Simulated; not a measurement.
# Rb: vibrational heat capacity

Rb in the cubic space group Im3̄m; a = 5.667 Å. The phonons behind the curve were computed with PBE by linear response on a 4 × 4 × 4 mesh of wavevectors (a plane-wave cutoff of 420 eV and 16 × 16 × 16 k-points), at the computed lattice constants.

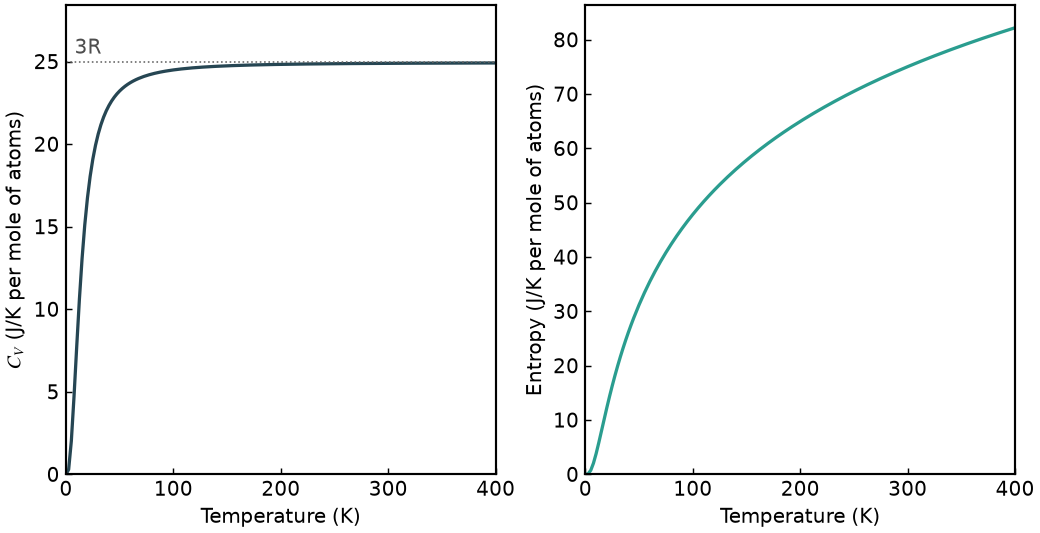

At 300 K the heat capacity is 24.9 J/K per mole of atoms, 100 % of the classical 3R = 24.9. Half of 3R is reached at 14 K and 90 % at 41 K. The highest phonon frequency is 48 cm⁻¹, which corresponds to 69 K: far below that temperature the stiffest modes are hardly excited. The vibrational entropy at 300 K is 75.1 J/K per mole of atoms. All of this is harmonic, at constant volume.

The run (DFPT phonons, PBE, Rb, 1 atom, k-mesh 16×16×16, cutoff 420 eV, q-mesh 4×4×4) took 13 min on 4 threads of Arm Neoverse N1, shared host.
